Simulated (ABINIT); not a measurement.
## Geometry relaxation of Ba (part 1 of 2)

The run: geometry relaxation of Ba (Im-3m, 1 atom in the cell). Method and program: Kohn-Sham DFT of a periodic cell, PBE, PseudoDojo NC SR PBE v0.4.1 standard, no spin polarisation (ABINIT 10.8.3).

The structure derives from an entry of the Crystallography Open Database.

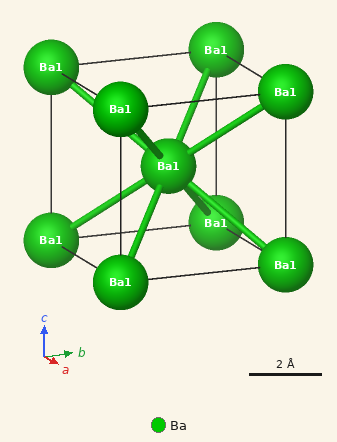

**Figure 1.** The structure as given in the input (ball-and-stick view of the cell 2 times as large as that of the calculation, set on its symmetry axes, seen slightly off an axis; atoms are numbered from 1 in the order of the input). An atom can appear more than once, as a periodic image. Near neighbours in the periodic cell (some may lie outside the picture): Ba has 8 Ba at 4.34 Å.

The input:
```
# Pseudopotentials
pp_dirpath "./"
pseudos "Ba.upf"

# Structure
acell 4.3413853492 4.3413853492 4.3413853492 Angstrom
rprim
    -0.5773502692     0.5773502692     0.5773502692
     0.5773502692    -0.5773502692     0.5773502692
     0.5773502692     0.5773502692    -0.5773502692
ntypat 1
znucl 56
natom 1
typat 1
chkprim 0
chksymtnons 0
tolsym 1.0e-6
xred
            0.0            0.0            0.0

# Plane-wave basis
ecut 22.0
ecutsm 0.5

# k points
kptopt 1
ngkpt 6 6 6
nshiftk 1
shiftk 0.0 0.0 0.0

# Exchange and correlation
ixc 11

# Bands and occupations
nband 9
occopt 3
tsmear 0.00183747

# SCF cycle
nstep 80
tolvrs 1.0e-12

# Output
iomode 3
prteig 0
prtebands 0
prtwf 0
prtden 0

# Relaxation
ionmov 2
optcell 2
ntime 50
tolmxf 2.0e-5
dilatmx 1.08
```

Run as:
```bash
mpirun --bind-to none -np 4 abinit run.abi > log 2>&1
```

The program's output:
```
.Version 10.8.3 of ABINIT
 Symmetries : space group Im -3 m (#229); Bravais cI (body-center cubic)
================================================================================
 Values of the parameters that define the memory need of the present run
     intxc =       0    ionmov =       2      iscf =       7    lmnmax =       6
     lnmax =       6     mgfft =      40  mpssoang =       3    mqgrid =    3001
     natom =       1  nloc_mem =       1    nspden =       1   nspinor =       1
    nsppol =       1      nsym =      48    n1xccc =    2501    ntypat =       1
    occopt =       3   xclevel =       2
       mpw =        2658          nfft =       64000          nkpt =          16
================================================================================
================================================================================

--------------------------------------------------------------------------------
------------- Echo of variables that govern the present computation ------------
--------------------------------------------------------------------------------
 -outvars: echo values of preprocessed input variables --------
            acell      8.2040293170E+00  8.2040293170E+00  8.2040293170E+00 Bohr
              amu      1.37327000E+02
          chkprim           0
      chksymtnons           0
          dilatmx      1.08000000E+00
             ecut      2.20000000E+01 Hartree
           ecutsm      5.00000000E-01 Hartree
           ionmov           2
              ixc          11
         kptrlatt        6    0    0      0    6    0      0    0    6
          kptrlen      4.92241759E+01
            natom           1
            nband           9
            ngfft          40      40      40
             nkpt          16
            nstep          80
             nsym          48
            ntime          50
           ntypat           1
           occopt           3
          optcell           2
           prtden           0
        prtebands           0
           prteig           0
            prtwf           0
            rprim     -5.7735026920E-01  5.7735026920E-01  5.7735026920E-01
                       5.7735026920E-01 -5.7735026920E-01  5.7735026920E-01
                       5.7735026920E-01  5.7735026920E-01 -5.7735026920E-01
          spgroup         229
           tolmxf      2.00000000E-05
           tolsym      1.00000000E-06
           tolvrs      1.00000000E-12
           tsmear      1.83747000E-03 Hartree
            typat      1
            znucl       56.00000

================================================================================

 chkinp: Checking input parameters for consistency.

================================================================================
== DATASET  1 ==================================================================

--- !DatasetInfo
iteration_state: {dtset: 1, }
dimensions: {natom: 1, nkpt: 16, mband: 9, nsppol: 1, nspinor: 1, nspden: 1, mpw: 2658, }
cutoff_energies: {ecut:  22.0, pawecutdg:  -1.0, }
electrons: {nelect:   1.00000000E+01, charge:   0.00000000E+00, occopt:   3.00000000E+00, tsmear:   1.83747000E-03, }
meta: {optdriver: 0, ionmov: 2, optcell: 2, iscf: 7, paral_kgb: 0, }
...

 Exchange-correlation functional for the present dataset will be:
  GGA: Perdew-Burke-Ernzerhof functional - ixc=11
  J.P.Perdew, K.Burke, M.Ernzerhof, PRL 77, 3865 (1996)

 Real(R)+Recip(G) space primitive vectors, cartesian coordinates (Bohr,Bohr^-1):
 R(1)= -4.7365985  4.7365985  4.7365985  G(1)=  0.0000000  0.1055610  0.1055610
 R(2)=  4.7365985 -4.7365985  4.7365985  G(2)=  0.1055610  0.0000000  0.1055610
 R(3)=  4.7365985  4.7365985 -4.7365985  G(3)=  0.1055610  0.1055610  0.0000000
 Unit cell volume ucvol=  4.2506928E+02 bohr^3
 Angles (23,13,12)=  1.09471221E+02  1.09471221E+02  1.09471221E+02 degrees

 getcut: wavevector=  0.0000  0.0000  0.0000  ngfft=  40  40  40
         ecut(hartree)=     25.661   => boxcut(ratio)=   2.13946

--- Pseudopotential description ------------------------------------------------
- pspini: atom type   1  psp file is ./Ba.upf
  56.00000  10.00000  171031                  znucl, zion, pspdat
12 -101130 2 -1 1958                          pspcod,pspxc,lmax,lloc,mmax
     nproj     2     2     2

   2.67515015E+02                                ecore*ucvol(ha*bohr**3)
--------------------------------------------------------------------------------

================================================================================

=== [ionmov= 2] Broyden-Fletcher-Goldfarb-Shanno method (forces)
================================================================================

--- Iteration: ( 1/50) Internal Cycle: (1/1)
--------------------------------------------------------------------------------

---SELF-CONSISTENT-FIELD CONVERGENCE--------------------------------------------

--- !BeginCycle
iteration_state: {dtset: 1, itime: 1, icycle: 1, }
solver: {iscf: 7, nstep: 80, nline: 4, wfoptalg: 0, }
tolerances: {tolvrs: 1.00E-12, }
...

     iter   Etot(hartree)      deltaE(h)  residm     vres2
 ETOT  1  -28.079653518227    -2.808E+01 2.371E-02 8.976E-01
 ETOT  2  -28.090036012370    -1.038E-02 2.158E-03 7.916E-02
 ETOT  3  -28.090042284241    -6.272E-06 4.052E-04 5.546E-03
 ETOT  4  -28.090042768884    -4.846E-07 5.628E-04 2.891E-04
 ETOT  5  -28.090042797015    -2.813E-08 3.400E-05 3.934E-06
 ETOT  6  -28.090042797463    -4.487E-10 5.544E-05 2.956E-08
 ETOT  7  -28.090042797464    -1.126E-12 8.262E-06 1.449E-10
 ETOT  8  -28.090042797465    -6.182E-13 2.557E-05 1.356E-12
 ETOT  9  -28.090042797465     4.121E-13 3.630E-06 4.281E-14

 At SCF step    9       vres2   =  4.28E-14 < tolvrs=  1.00E-12 =>converged.

 Cartesian components of stress tensor (hartree/bohr^3)
  sigma(1 1)= -5.61988402E-06  sigma(3 2)=  0.00000000E+00
  sigma(2 2)= -5.61988402E-06  sigma(3 1)=  0.00000000E+00
  sigma(3 3)= -5.61988402E-06  sigma(2 1)=  0.00000000E+00

--- !ResultsGS
iteration_state: {dtset: 1, itime: 1, icycle: 1, }
comment   : Summary of ground state results
lattice_vectors:
- [ -4.7365985,   4.7365985,   4.7365985, ]
- [  4.7365985,  -4.7365985,   4.7365985, ]
- [  4.7365985,   4.7365985,  -4.7365985, ]
lattice_lengths: [   8.20403,    8.20403,    8.20403, ]
lattice_angles: [109.471, 109.471, 109.471, ] # degrees, (23, 13, 12)
lattice_volume:   4.2506928E+02
convergence: {deltae:  4.121E-13, res2:  4.281E-14, residm:  3.630E-06, diffor: null, }
etotal    :  -2.80900428E+01
entropy   :   0.00000000E+00
fermie    :   1.54243152E-01
cartesian_stress_tensor: # hartree/bohr^3
- [ -5.61988402E-06,   0.00000000E+00,   0.00000000E+00, ]
- [  0.00000000E+00,  -5.61988402E-06,   0.00000000E+00, ]
- [  0.00000000E+00,   0.00000000E+00,  -5.61988402E-06, ]
pressure_GPa:   1.6534E-01
xred      :
- [  0.0000E+00,   0.0000E+00,   0.0000E+00, Ba]
cartesian_forces: # hartree/bohr
- [ -0.00000000E+00,  -0.00000000E+00,  -0.00000000E+00, ]
force_length_stats: {min:   0.00000000E+00, max:   0.00000000E+00, mean:   0.00000000E+00, }
...

 Integrated electronic density in atomic spheres:
 ------------------------------------------------
 Atom  Sphere_radius  Integrated_density
    1        2.00000          5.21571668

---OUTPUT-----------------------------------------------------------------------

 Cartesian coordinates (xcart) [bohr]
  0.00000000000000E+00  0.00000000000000E+00  0.00000000000000E+00
 Reduced coordinates (xred)
  0.00000000000000E+00  0.00000000000000E+00  0.00000000000000E+00
 Cartesian forces (fcart) [Ha/bohr]; max,rms= 0.00000E+00 0.00000E+00 (free atoms)
 -0.00000000000000E+00 -0.00000000000000E+00 -0.00000000000000E+00
 Gradient of E wrt nuclear positions in reduced coordinates (gred)
 -0.00000000000000E+00 -0.00000000000000E+00 -0.00000000000000E+00
 Scale of Primitive Cell (acell) [bohr]
  8.20402931701652E+00  8.20402931701652E+00  8.20402931701652E+00
 Real space primitive translations (rprimd) [bohr]
 -4.73659853470418E+00  4.73659853470418E+00  4.73659853470418E+00
  4.73659853470418E+00 -4.73659853470418E+00  4.73659853470418E+00
  4.73659853470418E+00  4.73659853470418E+00 -4.73659853470418E+00
 Unitary Cell Volume (ucvol) [Bohr^3]=  4.25069280802092E+02
 Angles (23,13,12)= [degrees]
  1.09471220634491E+02  1.09471220634491E+02  1.09471220634491E+02
 Lengths [Bohr]
  8.20402931716394E+00  8.20402931716394E+00  8.20402931716394E+00
 Stress tensor in cartesian coordinates (strten) [Ha/bohr^3]
 -5.61988402442799E-06  0.00000000000000E+00  0.00000000000000E+00
  0.00000000000000E+00 -5.61988402442799E-06  0.00000000000000E+00
  0.00000000000000E+00  0.00000000000000E+00 -5.61988402442777E-06
 Total energy (etotal) [Ha]= -2.80900427974646E+01

--- Iteration: ( 2/50) Internal Cycle: (1/1)
--------------------------------------------------------------------------------

---SELF-CONSISTENT-FIELD CONVERGENCE--------------------------------------------

--- !BeginCycle
iteration_state: {dtset: 1, itime: 2, icycle: 1, }
solver: {iscf: 7, nstep: 80, nline: 4, wfoptalg: 0, }
tolerances: {tolvrs: 1.00E-12, }
...

     iter   Etot(hartree)      deltaE(h)  residm     vres2
 ETOT  1  -28.090043767982    -2.809E+01 1.523E-06 2.249E-03
 ETOT  2  -28.090043979309    -2.113E-07 6.557E-07 1.253E-04
 ETOT  3  -28.090043988467    -9.157E-09 2.369E-06 4.792E-06
 ETOT  4  -28.090043988797    -3.305E-10 2.919E-07 5.430E-08
 ETOT  5  -28.090043988802    -5.212E-12 1.072E-06 1.904E-09
 ETOT  6  -28.090043988802     1.492E-13 1.352E-07 1.321E-11
 ETOT  7  -28.090043988803    -3.659E-13 4.938E-07 7.742E-14

 At SCF step    7       vres2   =  7.74E-14 < tolvrs=  1.00E-12 =>converged.

 Cartesian components of stress tensor (hartree/bohr^3)
  sigma(1 1)= -5.46143070E-06  sigma(3 2)=  0.00000000E+00
  sigma(2 2)= -5.46143070E-06  sigma(3 1)=  0.00000000E+00
  sigma(3 3)= -5.46143070E-06  sigma(2 1)=  0.00000000E+00
```
